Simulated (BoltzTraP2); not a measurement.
# GaN: the thermopower peaks and the band gap

GaN, cubic, space group F4̄3m (No. 216); a = 4.455 Å. Bands from the unnamed code with PBE and spin–orbit coupling, interpolated and summed by BoltzTraP2 with a constant relaxation time.

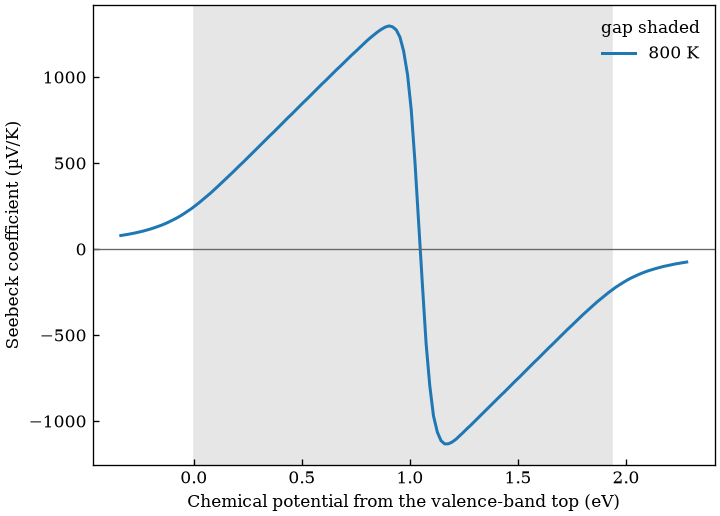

At 800 K S reaches 1297 µV/K on the hole side of the gap and −1133 µV/K on the electron side. It passes through zero at 1.05 eV, where the parts of holes and electrons cancel, close to the middle of the gap. The rule of Goldsmid and Sharp, E_g ≈ 2e|S|T at the largest |S|, gives 2.08 eV; the gap of these bands is 1.93 eV. PBE tends to make gaps too small, and the peaks with them. GaN usually takes another structure.

Unless a measurement is named, the values are calculated.

Wall times in the study that this comes from, which may hold more runs than are used here (PBE, spin-orbit, GaN, 2 atoms), all on 2 threads of Arm Neoverse V1, shared host:

| program | run | k-mesh | cutoff | dense mesh | wall time |
| --- | --- | --- | --- | --- | --- |
| unnamed code | SCF | 10×10×10 | 420 eV | – | 4.8 s |
| unnamed code | SCF, dense-mesh levels and bands, from a saved state | 10×10×10 | 420 eV | 22×22×22 | 30 s |
| BoltzTraP2 | BoltzTraP2 interpolation and integration | – | – | 22×22×22 | 13 s |
